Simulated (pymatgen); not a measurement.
# Reading strain from powder lines: EuZn₂Sb₂

EuZn₂Sb₂, trigonal, space group P3̄m1 (No. 164), with a = 4.511 Å and c = 7.523 Å (computed by DFT). Kinematic patterns for X-rays of 0.7516 Å, computed for this cell and for copies with all axes scaled by −1.0 % and +2.0 %.

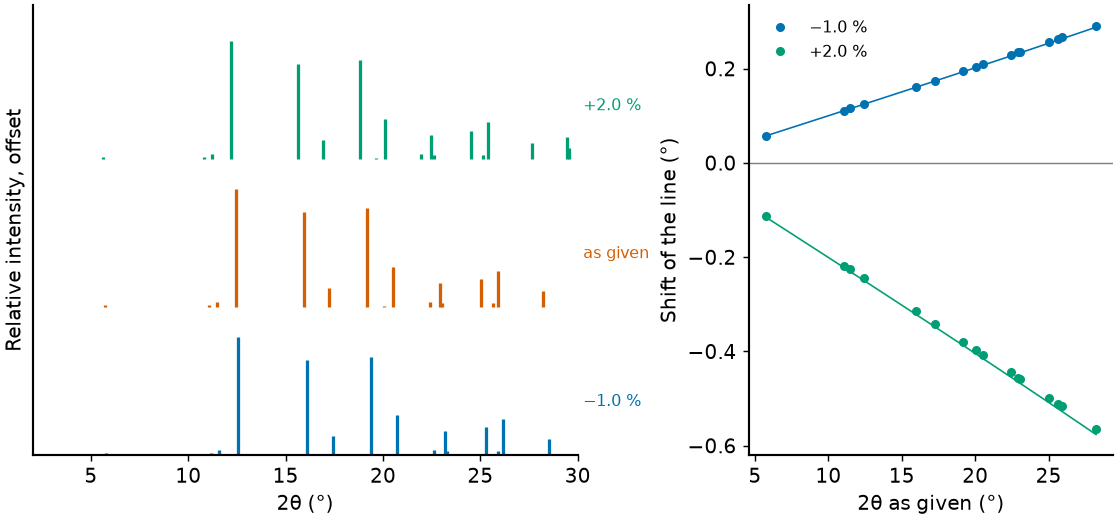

When every axis grows by 2.0 %, (001) at 5.73° moves by −0.11° and (023) at 28.23° by −0.56°. Differentiating Bragg's law gives Δ(2θ) = −2 tan θ · Δd/d (the curves on the right), so the same strain shifts lines at high angles most. That's why lattice constants are best taken from them.

Run times and hardware (pymatgen, X-ray powder pattern, EuZn2Sb2): 3 runs, 1.2 to 1.3 s each, on 1 thread of Arm Neoverse V2, shared host.
